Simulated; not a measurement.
# Bands of WSe₂ along high-symmetry lines, by element

A single layer of WSe₂ with a hexagonal cell, 3.4 Å from its lowest to its highest nuclei, a = 3.290 Å in the plane. Computed with PBE (a plane-wave cutoff of 420 eV and 12 × 12 × 1 k-points). The size of the dots shows how much of each state lies on each element, as shares of the weight projected on atoms.

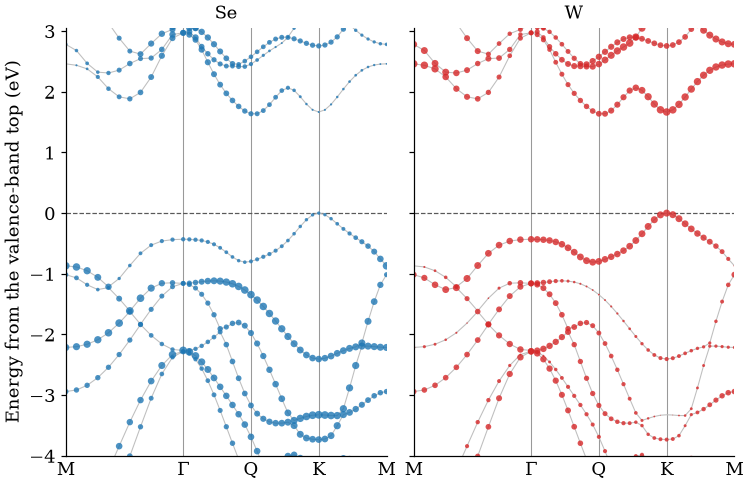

At the valence-band top, at K, 81 % of the weight lies on W and 19 % on Se. At the conduction-band bottom, at Q, 56 % of the weight lies on W and 44 % on Se. On the lines shown, the highest filled state is at K, the lowest empty one at Q. The gap between them is 1.64 eV and indirect; the smallest vertical gap is 1.67 eV, at K. Gaps from PBE tend to fall short of measured ones, often by a third or more. Spin–orbit coupling is left out.

Run time: 14 s on 4 threads of Intel Xeon at 2.50GHz (Skylake/Cascade Lake), shared host (SCF and bands, PBE, WSe2, 3 atoms, k-mesh 12×12×1, cutoff 420 eV).
